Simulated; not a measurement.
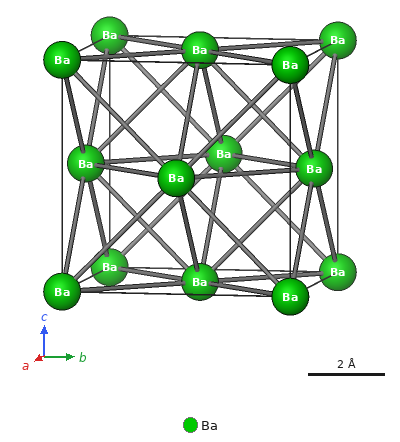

Fig. 1: The structure (ball-and-stick view of the cell 4 times as large as that of the calculation, set on its symmetry axes, seen at an oblique angle). Near neighbours in the crystal (not all of them lie inside the picture): Ba has 12 Ba at 4.39 Å.

Run report: Ba, elastic-constant calculation

- system: Ba (Fm-3m, 1 atom in the cell)
- method: DFT, r2SCAN, PAW with the program's default frozen-core files, scalar-relativistic; elastic constants from stresses of strained cells, no spin polarisation

The structure derives from a Materials Project entry. It belongs to a series of runs on one base structure; here: under 1 GPa.

### The input
```yaml
crystal:
  lattice:
    - [0.0, 3.10421455519, 3.10421455519]
    - [3.10421455519, 0.0, 3.10421455519]
    - [3.10421455519, 3.10421455519, 0.0]
  atoms:
    - { symbol: Ba, position: [0.0, 0.0, 0.0] }
kpoints:
  mp_grid: { grid: [16, 16, 16] }
scf:
  occupations: { method: fermi_dirac, width: 0.1 }
hamiltonian:
  xc: r2scan
  pseudopotentials: { kind: paw }
elastic:
  mode: relaxed_ion
  stencil: two_point
  amplitude: 0.005
```

Hardware: 1 thread of Arm Neoverse V2, 24 GiB of memory available, shared host.

Launched with:
```bash
dft run input.yaml --threads 1 --pin off --max-ram 3072MiB --backend cpu --events-out ev --progress --plain --runs-dir out
```

### The program's output
```
Engine: dft, aarch64-unknown-linux-gnu
Pseudopotentials: kind: paw
Pseudopotential: Ba, paw, valence charge 10, recommended cutoff 500 eV (meta_gga), Ba.paw
Functional definition: r2SCAN
  parameter k0 = 0.174
  parameter k1 = 0.065
  parameter a1 = 4.9479
  exchange = r2scan_x(k0 = k0, k1 = k1, a1 = a1)
  correlation = r2scan_c
Crystal: 1 atoms, lattice volume = 59.825 Å³
Basis set: ecut = 500 eV, 1471 PW (Γ), exchange–correlation on 144×144×144 points (64 copies of the dense FFT grid, shifted against one another)
Bands: 9, of which v1, the nominal top of the filled ones, is band 5 counted from 1 (4 counted from 0)
Symmetry: 48 space group operations
Space group: Fm-3m (ITA 225), of the structure as read, at distance tolerance 3.9e-5 Å
k-points: 145 of 4096
Non-local potential: Ba, projectors of the file, l = 0: 3, l = 1: 2, l = 2: 2, l = 3: 2
PAW form: soft (Blöchl's): semilocal exchange-correlation on the pseudo side does not see the compensation charge
PAW frozen core: Ba, regenerated for the run's functional (the file was generated under x = pbe(κ = 0.804, μ = 0.2195149727645171), c = pbe(β = 0.06672455060314922))
PAW one-centre angular grid: Ba, 302 points (default); XC on 160 Gauss nodes
Initial density: superposition of atomic densities (neutral atoms: chi_scale 0, normalization atom), corrected by the library's trained network
Initial wavefunctions: pseudopotential atomic-orbital guess
Functional: x = r2scan, c = r2scan; τ floored in thin density (d = 2e-4 eV/Å³)
SCF iter   1: F=—  HF=-5964.370172 eV  |F-HF|=—  |Δ(HF+E_count)|=         —  Δρ=2.99e-3  dr2=9.97e-3  dr2_τ=1.19e-3  ethr=1.77e-3  ⟨swp⟩=7.2  Hψ=12521  notcnv=0
preconditioner: auto → Kerker (q_TF=auto, 2.025 Å⁻¹)  [metal: Δε(μ)=0.030 eV  Ē_g=3.079 eV  σ=0.100 eV  W_gap=0.07  n_scr=14 (ndim 8)  ℏωp=6.8 eV  f_vac=0.000  D(μ)=1.50/eV (n_scr^D=14)]
SCF iter   2: F=—  HF=-5964.429570 eV  |F-HF|=—  |Δ(HF+E_count)|=   5.94e-2  Δρ=2.21e-3  dr2=6.31e-3  dr2_τ=1.35e-4  ethr=9.97e-5  ⟨swp⟩=2.0  Hψ=3624  notcnv=0
SCF iter   3: F=—  HF=-5964.428793 eV  |F-HF|=—  |Δ(HF+E_count)|=   7.77e-4  Δρ=5.78e-4  dr2=5.09e-4  dr2_τ=1.51e-5  ethr=6.31e-5  ⟨swp⟩=3.0  Hψ=2407  notcnv=0
SCF iter   4: F=—  HF=-5964.428992 eV  |F-HF|=—  |Δ(HF+E_count)|=   1.99e-4  Δρ=2.38e-4  dr2=8.24e-5  dr2_τ=1.53e-7  ethr=5.09e-6  ⟨swp⟩=2.5  Hψ=2038  notcnv=0
SCF iter   5: F=—  HF=-5964.428975 eV  |F-HF|=—  |Δ(HF+E_count)|=   1.72e-5  Δρ=2.24e-5  dr2=5.62e-7  dr2_τ=8.69e-8  ethr=8.24e-7  ⟨swp⟩=2.7  Hψ=1964  notcnv=0
SCF iter   6: F=—  HF=-5964.428976 eV  |F-HF|=—  |Δ(HF+E_count)|=   1.23e-6  Δρ=1.78e-5  dr2=4.47e-7  dr2_τ=1.05e-9  ethr=5.62e-9  ⟨swp⟩=2.0  Hψ=2099  notcnv=0
SCF iter   7: F=—  HF=-5964.428976 eV  |F-HF|=—  |Δ(HF+E_count)|=   1.61e-8  Δρ=2.49e-6  dr2=6.68e-9  dr2_τ=1.87e-10  ethr=4.47e-9  ⟨swp⟩=2.1  Hψ=1782  notcnv=0
SCF iter   8: F=—  HF=-5964.428976 eV  |F-HF|=—  |Δ(HF+E_count)|=   5.99e-9  Δρ=1.02e-6  dr2=1.40e-9  dr2_τ=2.06e-12  ethr=6.68e-11  ⟨swp⟩=2.8  Hψ=2135  notcnv=0
SCF iter   9: F=—  HF=-5964.428976 eV  |F-HF|=—  |Δ(HF+E_count)|=  2.61e-10  Δρ=1.20e-7  dr2=1.41e-11  dr2_τ=2.48e-13  ethr=1.40e-11  ⟨swp⟩=3.0  Hψ=2076  notcnv=0
SCF iter  10: F=—  HF=-5964.428976 eV  |F-HF|=—  |Δ(HF+E_count)|=  1.55e-11  Δρ=2.21e-8  dr2=5.52e-13  dr2_τ=2.53e-15  ethr=1.41e-13 (applied; sched 1.00e-12)  ⟨swp⟩=2.1  Hψ=1984  notcnv=0
SCF iter  11: F=-5964.428976 eV  HF=-5964.428976 eV  |F-HF|=4.55e-12  |Δ(HF+E_count)|=  4.55e-12  Δρ=4.40e-9  dr2=2.09e-14  dr2_τ=5.06e-17  ethr=1.00e-12  ⟨swp⟩=4.9  Hψ=4572  notcnv=0
SCF 1 converged in 11 iterations: F = -5964.428976 eV  dr2 = 2.09e-14
  greatest PAW one-centre occupation: 0.953 electrons in one spin orbital (limit 2), on the Ba atom at site 0 (counted from 0), in its partial waves of l = 0
Initial density: handed on by an earlier stage of this run
Initial wavefunctions: those handed on with the density
iter 1 solved again at ethr=1.00e-12 eV; its pass at ethr=3.10e-3 eV (dr2=2.07e-14 eV) is discarded
SCF iter   1: F=—  HF=-5964.428976 eV  |F-HF|=—  |Δ(HF+E_count)|=         —  Δρ=4.39e-9  dr2=2.07e-14  dr2_τ=5.02e-17  ethr=1.00e-12  ⟨swp⟩=1.3  Hψ=12047  notcnv=0
preconditioner: auto → Kerker (q_TF=auto, 2.025 Å⁻¹)  [metal: Δε(μ)=0.032 eV  Ē_g=3.010 eV  σ=0.100 eV  W_gap=0.08  n_scr=14 (ndim 8)  ℏωp=6.8 eV  f_vac=0.000  D(μ)=1.53/eV (n_scr^D=14)]
SCF iter   2: F=-5964.428976 eV  HF=-5964.428976 eV  |F-HF|=9.09e-13  |Δ(HF+E_count)|=  3.64e-12  Δρ=2.94e-9  dr2=9.52e-15  dr2_τ=2.30e-17  ethr=1.00e-12  ⟨swp⟩=4.9  Hψ=4453  notcnv=0
SCF 2 converged in 2 iterations: F = -5964.428976 eV  dr2 = 9.52e-15
Crystal: 1 atoms, lattice volume = 59.526 Å³
Basis set: ecut = 500 eV, 1463 PW (Γ), exchange–correlation on 144×144×144 points (64 copies of the dense FFT grid, shifted against one another)
Symmetry: 16 space group operations
k-points: 349 of 4096
iter 1 solved again at ethr=1.63e-7 eV; its pass at ethr=3.10e-3 eV (dr2=1.63e-5 eV) is discarded
SCF iter   1: F=—  HF=-5964.426542 eV  |F-HF|=—  |Δ(HF+E_count)|=         —  Δρ=1.52e-4  dr2=1.16e-5  dr2_τ=4.03e-5  ethr=1.63e-7  ⟨swp⟩=3.4  Hψ=33299  notcnv=0
preconditioner: auto → Kerker (q_TF=auto, 2.027 Å⁻¹)  [metal: Δε(μ)=0.023 eV  Ē_g=3.020 eV  σ=0.100 eV  W_gap=0.06  n_scr=12 (ndim 8)  ℏωp=6.8 eV  f_vac=0.000  D(μ)=1.53/eV (n_scr^D=14)]
SCF iter   2: F=—  HF=-5964.427071 eV  |F-HF|=—  |Δ(HF+E_count)|=   5.29e-4  Δρ=7.51e-5  dr2=4.99e-6  dr2_τ=1.66e-7  ethr=1.16e-7  ⟨swp⟩=2.0  Hψ=5226  notcnv=0
SCF iter   3: F=—  HF=-5964.427073 eV  |F-HF|=—  |Δ(HF+E_count)|=   2.90e-6  Δρ=5.18e-5  dr2=2.65e-6  dr2_τ=1.71e-8  ethr=4.99e-8  ⟨swp⟩=1.3  Hψ=3241  notcnv=0
SCF iter   4: F=—  HF=-5964.427076 eV  |F-HF|=—  |Δ(HF+E_count)|=   2.98e-6  Δρ=1.68e-5  dr2=3.19e-7  dr2_τ=2.17e-9  ethr=2.65e-8  ⟨swp⟩=2.8  Hψ=5262  notcnv=0
SCF iter   5: F=—  HF=-5964.427077 eV  |F-HF|=—  |Δ(HF+E_count)|=   1.45e-7  Δρ=8.11e-6  dr2=6.32e-8  dr2_τ=7.65e-10  ethr=3.19e-9  ⟨swp⟩=3.0  Hψ=4984  notcnv=0
SCF iter   6: F=—  HF=-5964.427077 eV  |F-HF|=—  |Δ(HF+E_count)|=   4.10e-8  Δρ=4.17e-6  dr2=1.68e-8  dr2_τ=2.25e-10  ethr=6.32e-10  ⟨swp⟩=2.0  Hψ=3820  notcnv=0
SCF iter   7: F=—  HF=-5964.427077 eV  |F-HF|=—  |Δ(HF+E_count)|=   9.78e-9  Δρ=2.35e-6  dr2=5.28e-9  dr2_τ=7.73e-11  ethr=1.68e-10  ⟨swp⟩=1.9  Hψ=3810  notcnv=0
SCF iter   8: F=—  HF=-5964.427077 eV  |F-HF|=—  |Δ(HF+E_count)|=   3.81e-9  Δρ=6.15e-7  dr2=3.85e-10  dr2_τ=4.63e-12  ethr=5.28e-11  ⟨swp⟩=2.9  Hψ=4965  notcnv=0
SCF iter   9: F=—  HF=-5964.427077 eV  |F-HF|=—  |Δ(HF+E_count)|=  2.36e-10  Δρ=6.89e-8  dr2=6.42e-12  dr2_τ=9.49e-15  ethr=3.85e-12  ⟨swp⟩=2.6  Hψ=5055  notcnv=0
SCF iter  10: F=—  HF=-5964.427077 eV  |F-HF|=—  |Δ(HF+E_count)|=  4.55e-12  Δρ=2.91e-8  dr2=1.08e-12  dr2_τ=1.97e-15  ethr=6.42e-14 (applied; sched 1.00e-12)  ⟨swp⟩=2.6  Hψ=4695  notcnv=0
SCF iter  11: F=-5964.427077 eV  HF=-5964.427077 eV  |F-HF|=1.82e-12  |Δ(HF+E_count)|=  3.64e-12  Δρ=4.12e-9  dr2=7.47e-15  dr2_τ=5.52e-16  ethr=1.00e-12  ⟨swp⟩=3.1  Hψ=12652  notcnv=0
SCF 3 converged in 11 iterations: F = -5964.427077 eV  dr2 = 7.47e-15
Crystal: 1 atoms, lattice volume = 60.124 Å³
iter 1 solved again at ethr=1.42e-10 eV; its pass at ethr=3.10e-3 eV (dr2=1.42e-8 eV) is discarded
SCF iter   1: F=—  HF=-5964.430800 eV  |F-HF|=—  |Δ(HF+E_count)|=         —  Δρ=4.70e-6  dr2=1.33e-8  dr2_τ=1.06e-8  ethr=1.42e-10  ⟨swp⟩=2.1  Hψ=31585  notcnv=0
preconditioner: auto → Kerker (q_TF=auto, 2.023 Å⁻¹)  [metal: Δε(μ)=0.015 eV  Ē_g=3.006 eV  σ=0.100 eV  W_gap=0.04  n_scr=10 (ndim 8)  ℏωp=6.8 eV  f_vac=0.000  D(μ)=1.53/eV (n_scr^D=14)]
SCF iter   2: F=—  HF=-5964.430801 eV  |F-HF|=—  |Δ(HF+E_count)|=   3.39e-7  Δρ=2.72e-6  dr2=6.19e-9  dr2_τ=1.64e-10  ethr=1.33e-10  ⟨swp⟩=2.0  Hψ=5227  notcnv=0
SCF iter   3: F=—  HF=-5964.430801 eV  |F-HF|=—  |Δ(HF+E_count)|=   2.92e-9  Δρ=1.74e-6  dr2=3.11e-9  dr2_τ=3.00e-11  ethr=6.19e-11  ⟨swp⟩=1.0  Hψ=3141  notcnv=0
SCF iter   4: F=—  HF=-5964.430801 eV  |F-HF|=—  |Δ(HF+E_count)|=   2.02e-9  Δρ=4.30e-7  dr2=1.32e-10  dr2_τ=4.67e-12  ethr=3.11e-11  ⟨swp⟩=2.3  Hψ=4811  notcnv=0
SCF iter   5: F=—  HF=-5964.430801 eV  |F-HF|=—  |Δ(HF+E_count)|=  1.41e-10  Δρ=1.62e-7  dr2=3.39e-11  dr2_τ=1.63e-13  ethr=1.32e-12  ⟨swp⟩=3.0  Hψ=5278  notcnv=0
SCF iter   6: F=—  HF=-5964.430801 eV  |F-HF|=—  |Δ(HF+E_count)|=  2.27e-11  Δρ=6.55e-8  dr2=4.81e-12  dr2_τ=2.14e-14  ethr=3.39e-13 (applied; sched 1.00e-12)  ⟨swp⟩=3.0  Hψ=5182  notcnv=0
SCF iter   7: F=—  HF=-5964.430801 eV  |F-HF|=—  |Δ(HF+E_count)|=  4.55e-12  Δρ=3.98e-8  dr2=1.66e-12  dr2_τ=1.34e-14  ethr=4.81e-14 (applied; sched 1.00e-12)  ⟨swp⟩=2.6  Hψ=4637  notcnv=0
SCF iter   8: F=—  HF=-5964.430801 eV  |F-HF|=—  |Δ(HF+E_count)|=  3.64e-12  Δρ=1.88e-8  dr2=3.83e-13  dr2_τ=2.67e-15  ethr=1.66e-14 (applied; sched 1.00e-12)  ⟨swp⟩=2.8  Hψ=4878  notcnv=0
SCF iter   9: F=—  HF=-5964.430801 eV  |F-HF|=—  |Δ(HF+E_count)|=  9.09e-13  Δρ=9.59e-9  dr2=1.01e-13  dr2_τ=7.84e-16  ethr=1.00e-12  ⟨swp⟩=4.1  Hψ=10022  notcnv=0
SCF iter  10: F=-5964.430801 eV  HF=-5964.430801 eV  |F-HF|=3.64e-12  |Δ(HF+E_count)|=  4.55e-12  Δρ=5.83e-10  dr2=3.22e-16  dr2_τ=6.56e-18  ethr=1.00e-12  ⟨swp⟩=4.1  Hψ=10032  notcnv=0
SCF 4 converged in 10 iterations: F = -5964.430801 eV  dr2 = 3.22e-16
Basis set: ecut = 500 eV, 1469 PW (Γ), exchange–correlation on 144×144×144 points (64 copies of the dense FFT grid, shifted against one another)
Symmetry: 8 space group operations
k-points: 621 of 4096
iter 1 solved again at ethr=3.34e-8 eV; its pass at ethr=3.10e-3 eV (dr2=3.34e-6 eV) is discarded
SCF iter   1: F=—  HF=-5964.428778 eV  |F-HF|=—  |Δ(HF+E_count)|=         —  Δρ=9.40e-5  dr2=5.86e-6  dr2_τ=1.39e-5  ethr=3.34e-8  ⟨swp⟩=3.1  Hψ=58600  notcnv=0
preconditioner: auto → Kerker (q_TF=auto, 2.025 Å⁻¹)  [metal: Δε(μ)=0.029 eV  Ē_g=3.010 eV  σ=0.100 eV  W_gap=0.07  n_scr=14 (ndim 8)  ℏωp=6.8 eV  f_vac=0.000  D(μ)=1.53/eV (n_scr^D=14)]
SCF iter   2: F=—  HF=-5964.428930 eV  |F-HF|=—  |Δ(HF+E_count)|=   1.52e-4  Δρ=4.24e-5  dr2=1.61e-6  dr2_τ=8.32e-8  ethr=3.34e-8  ⟨swp⟩=2.0  Hψ=9292  notcnv=0
SCF iter   3: F=—  HF=-5964.428931 eV  |F-HF|=—  |Δ(HF+E_count)|=   1.12e-6  Δρ=3.37e-5  dr2=1.18e-6  dr2_τ=1.13e-8  ethr=1.61e-8  ⟨swp⟩=1.0  Hψ=5599  notcnv=0
SCF iter   4: F=—  HF=-5964.428932 eV  |F-HF|=—  |Δ(HF+E_count)|=   1.02e-6  Δρ=2.00e-5  dr2=4.50e-7  dr2_τ=5.56e-9  ethr=1.18e-8  ⟨swp⟩=2.9  Hψ=8155  notcnv=0
SCF iter   5: F=—  HF=-5964.428933 eV  |F-HF|=—  |Δ(HF+E_count)|=   4.82e-7  Δρ=2.69e-6  dr2=7.68e-9  dr2_τ=6.51e-11  ethr=4.50e-9  ⟨swp⟩=2.1  Hψ=8435  notcnv=0
SCF iter   6: F=—  HF=-5964.428933 eV  |F-HF|=—  |Δ(HF+E_count)|=   3.23e-9  Δρ=1.03e-6  dr2=1.39e-9  dr2_τ=1.08e-11  ethr=7.68e-11  ⟨swp⟩=2.2  Hψ=8637  notcnv=0
SCF iter   7: F=—  HF=-5964.428933 eV  |F-HF|=—  |Δ(HF+E_count)|=  8.39e-10  Δρ=2.29e-7  dr2=8.12e-11  dr2_τ=4.10e-13  ethr=1.39e-11  ⟨swp⟩=2.6  Hψ=8734  notcnv=0
SCF iter   8: F=—  HF=-5964.428933 eV  |F-HF|=—  |Δ(HF+E_count)|=  4.37e-11  Δρ=1.18e-7  dr2=1.94e-11  dr2_τ=7.24e-14  ethr=8.12e-13 (applied; sched 1.00e-12)  ⟨swp⟩=2.4  Hψ=8458  notcnv=0
SCF iter   9: F=—  HF=-5964.428933 eV  |F-HF|=—  |Δ(HF+E_count)|=  9.09e-12  Δρ=6.10e-8  dr2=5.10e-12  dr2_τ=2.25e-14  ethr=1.94e-13 (applied; sched 1.00e-12)  ⟨swp⟩=1.1  Hψ=5787  notcnv=0
SCF iter  10: F=-5964.428933 eV  HF=-5964.428933 eV  |F-HF|=9.09e-13  |Δ(HF+E_count)|=  9.09e-13  Δρ=2.58e-9  dr2=4.92e-15  dr2_τ=1.14e-16  ethr=1.00e-12  ⟨swp⟩=3.2  Hψ=23616  notcnv=0
SCF 5 converged in 10 iterations: F = -5964.428933 eV  dr2 = 4.92e-15
iter 1 solved again at ethr=5.43e-11 eV; its pass at ethr=3.10e-3 eV (dr2=5.43e-9 eV) is discarded
SCF iter   1: F=—  HF=-5964.428933 eV  |F-HF|=—  |Δ(HF+E_count)|=         —  Δρ=2.43e-6  dr2=6.06e-9  dr2_τ=9.57e-10  ethr=5.43e-11  ⟨swp⟩=2.2  Hψ=56184  notcnv=0
SCF iter   2: F=—  HF=-5964.428933 eV  |F-HF|=—  |Δ(HF+E_count)|=   2.08e-8  Δρ=8.92e-7  dr2=7.60e-10  dr2_τ=2.58e-11  ethr=5.43e-11  ⟨swp⟩=2.0  Hψ=8671  notcnv=0
SCF iter   3: F=—  HF=-5964.428933 eV  |F-HF|=—  |Δ(HF+E_count)|=  3.99e-10  Δρ=4.90e-7  dr2=2.80e-10  dr2_τ=2.23e-12  ethr=7.60e-12  ⟨swp⟩=1.9  Hψ=6436  notcnv=0
SCF iter   4: F=—  HF=-5964.428933 eV  |F-HF|=—  |Δ(HF+E_count)|=  1.85e-10  Δρ=2.61e-7  dr2=7.90e-11  dr2_τ=3.61e-13  ethr=2.80e-12  ⟨swp⟩=2.5  Hψ=8036  notcnv=0
SCF iter   5: F=—  HF=-5964.428933 eV  |F-HF|=—  |Δ(HF+E_count)|=  7.19e-11  Δρ=1.27e-7  dr2=1.95e-11  dr2_τ=1.16e-13  ethr=7.90e-13 (applied; sched 1.00e-12)  ⟨swp⟩=3.0  Hψ=8632  notcnv=0
SCF iter   6: F=—  HF=-5964.428933 eV  |F-HF|=—  |Δ(HF+E_count)|=  6.37e-12  Δρ=6.17e-8  dr2=4.27e-12  dr2_τ=2.60e-14  ethr=1.95e-13 (applied; sched 1.00e-12)  ⟨swp⟩=2.0  Hψ=6741  notcnv=0
SCF iter   7: F=—  HF=-5964.428933 eV  |F-HF|=—  |Δ(HF+E_count)|=  9.09e-13  Δρ=3.33e-8  dr2=1.21e-12  dr2_τ=5.59e-15  ethr=4.27e-14 (applied; sched 1.00e-12)  ⟨swp⟩=1.2  Hψ=5713  notcnv=0
SCF iter   8: F=-5964.428933 eV  HF=-5964.428933 eV  |F-HF|=6.37e-12  |Δ(HF+E_count)|=  9.09e-13  Δρ=8.78e-9  dr2=7.90e-14  dr2_τ=3.78e-16  ethr=1.00e-12  ⟨swp⟩=3.0  Hψ=22905  notcnv=0
SCF 6 converged in 8 iterations: F = -5964.428933 eV  dr2 = 7.90e-14
SCF converged after 2 iterations
Free energy (F): -5964.428976 eV
Harris-Foulkes:  -5964.428976 eV  (|F-HF|=9.09e-13)
Internal energy: -5964.377393 eV  (E = F + TS)
E sigma→0 (E₀):  -5964.403185 eV
Entropy (-TS):   -0.051583 eV (-51.583 meV/atom)
Fermi energy:    6.381874 eV
--- Per-component energies (eV) ---
  E_band       = -85.071055
  E_kinetic    = 166.859750
  E_local      = -362.717244  (includes V_loc(G=0)·N_el)
  E_nonlocal   = 55.980649
  E_hartree    = 114.022622
  E_xc         = -155.243734
  E_vxc        = -145.071768  (∫ρ·V_xc dr)
  E_paw        = -5251.650228  (= ΣΔE_a)
  E_vpaw       = -35.365284  (= ΣTr[D̂ρ^β])
  E_aug_tail   = -0.000001  (compensation charges beyond the density's cutoff)
  E_vtau       = 7.197599  (kinetic-family band-sum trace: ∫τ·v_τ [+ j·A + Jᵃ·Aᵃ] dr)
  E_ewald      = -531.699624
  E_core_change = 0.070416  (= ΣΔE_core)
  E_smearing   = -0.051583  (= −TS)
  E_closure    = 0.000000  (closes the sum)
  Σ components = -5964.428976   (vs F -5964.428976, Δ=0.00e0)
--- Forces (eV/Å), atoms counted from 1 ---
  atom   1  Ba     0.00000000    -0.00000000    -0.00000000
  max |Σ_I F_I| component: 8.87e-31 eV/Å
--- Stress (GPa, compression-positive) ---
        0.997513       0.000000      -0.000000
        0.000000       0.997513       0.000000
        0.000000      -0.000000       0.997513
  P = ⅓ Tr σ = 0.9975 GPa (9.975 kbar)
--- Band table (eV; the first three rows and the last of 145) ---
  k-point 0: bands = ["-23.4734", "-7.9977", "-7.9977", "-7.9977", "3.4481", "8.4412", "8.4412", "8.4412", "10.1656"]
  k-point 1: bands = ["-23.4713", "-8.0210", "-8.0005", "-8.0005", "3.5257", "8.3174", "8.4760", "8.4760", "10.0923"]
  k-point 2: bands = ["-23.4653", "-8.0863", "-8.0082", "-8.0082", "3.7495", "8.0319", "8.5608", "8.5608", "9.9410"]
  k-point 144: bands = ["-23.3998", "-8.3627", "-8.3627", "-8.2053", "6.1966", "7.1844", "7.1844", "8.8404", "11.8429"]
--- Elastic constants: 2 strain directions × 2 members + reference (group order 48) ---
  dense FFT box of the reference and of every strained cell: 36×36×36
  strains applied: 11, 23; error gains: componentwise 1.00 (the most a stress slope's error grows in a printed constant), spectral 1.73 (1 for all six strains in a standard setting)
  C = ∂σ_k/∂η_j (tension-positive GPa; Voigt order 11 22 33 23 13 12):
         8.031     10.333     10.333     -0.000      0.000     -0.000
        10.333      8.031     10.333     -0.000     -0.000      0.000
        10.333     10.333      8.031      0.000     -0.000     -0.000
         0.000     -0.000     -0.000      8.839      0.000     -0.000
        -0.000      0.000      0.000     -0.000      8.839      0.000
         0.000     -0.000      0.000     -0.000     -0.000      8.839
  reference stress σ⁰ (GPa):     -0.998     -0.998     -0.998     -0.000      0.000      0.000
  C* (energy form; C + prestress term) asymmetry max|C*_kj − C*_jk| = 1.776e-15 GPa — a small one proves nothing (zero by symmetry where the batch's group is 432, −43m or m−3m); a large one is finite-difference/SCF noise where every solve meets its electron count
  moduli (Voigt/Reuss/Hill, GPa): K = 9.57/9.57/9.57   G = 4.84/-3.58/0.63   E = 1.86   ν = 0.468
  mechanically stable: NO (min eigenvalue of sym C = -2.30 GPa)
  strain η (Voigt 11):  stress-route row diagonal C_11 = 8.03 GPa, energy-path curvature d²(F+E_count+ΔE)/dδ²/Ω₀ = 8.03 GPa
         δ    σ_11 (GPa)             F (eV)   n_scf  n_hpsi   n_pw
    -5.000e-3      -1.0373       -5964.4270767      11   94619   1532   relax 0 steps, max|allowed force component| 0.00e0 eV/Å
     5.000e-3      -0.9570       -5964.4308008      10   92415   1546   relax 0 steps, max|allowed force component| 0.00e0 eV/Å
  strain η (Voigt 23):  stress-route row diagonal C_44 = 8.84 GPa, energy-path curvature d²(F+E_count+ΔE)/dδ²/Ω₀ = 9.34 GPa
         δ    σ_23 (GPa)             F (eV)   n_scf  n_hpsi   n_pw
    -5.000e-3      -0.0442       -5964.4289326      10  158897   1546   relax 0 steps, max|allowed force component| 0.00e0 eV/Å
     5.000e-3       0.0442       -5964.4289326       8  136866   1546   relax 0 steps, max|allowed force component| 0.00e0 eV/Å
```

### File elastic.tsv
```
# convention: tension-positive GPa; Voigt order 11 22 33 23 13 12; engineering shear strains; stresses and constants hold the Pulay correction, whose part of sigma0, of c and of each member's stress the lines and columns named pulay_correction_..._gpa give (of
# sigma0_gpa = -9.9751255538e-1 -9.9751255538e-1 -9.9751255538e-1 -4.6322223661e-17 4.0531945703e-17 4.6322223661e-17
# pulay_correction_sigma0_gpa = -1.9375012616e-3 -1.9375012616e-3 -1.9375012616e-3 -0.0000000000e0 -7.7750314372e-21 4.2409262385e-21
# c_energy_asymmetry_gpa = 1.7763568394e-15
# group_order = 48
# error_gain_componentwise = 1.0000000000e0	error_gain_spectral = 1.7320508076e0
# k_voigt_gpa = 9.5656104834e0	k_reuss_gpa = 9.5656104834e0	k_hill_gpa = 9.5656104834e0
# g_voigt_gpa = 4.8430237605e0	g_reuss_gpa = -3.5761279020e0	g_hill_gpa = 6.3344792921e-1
# youngs_gpa = 1.8593019407e0	poisson = 4.6760440357e-1
# min_eigenvalue_gpa = -2.3020751864e0	stable = false
# k	c_k1_gpa	c_k2_gpa	c_k3_gpa	c_k4_gpa	c_k5_gpa	c_k6_gpa	c_energy_k1_gpa	c_energy_k2_gpa	c_energy_k3_gpa	c_energy_k4_gpa	c_energy_k5_gpa	c_energy_k6_gpa	pulay_correction_c_k1_gpa	pulay_correction_c_k2_gpa	pulay_correction_c_k3_gpa	pulay_correction_c_k4_gpa	pu
```

### Key numbers

- outcome: converged
- space group (tolerance 0.01 Å): Fm-3m (225)
- electrons treated: 10
- free energy: −5964.4290 eV
- Fermi energy: 6.382 eV
- pressure: 1.00 GPa
- largest force (length of the vector): under 0.001 eV/Å
- wall time: 3.2 min
- peak memory: 0.93 GiB
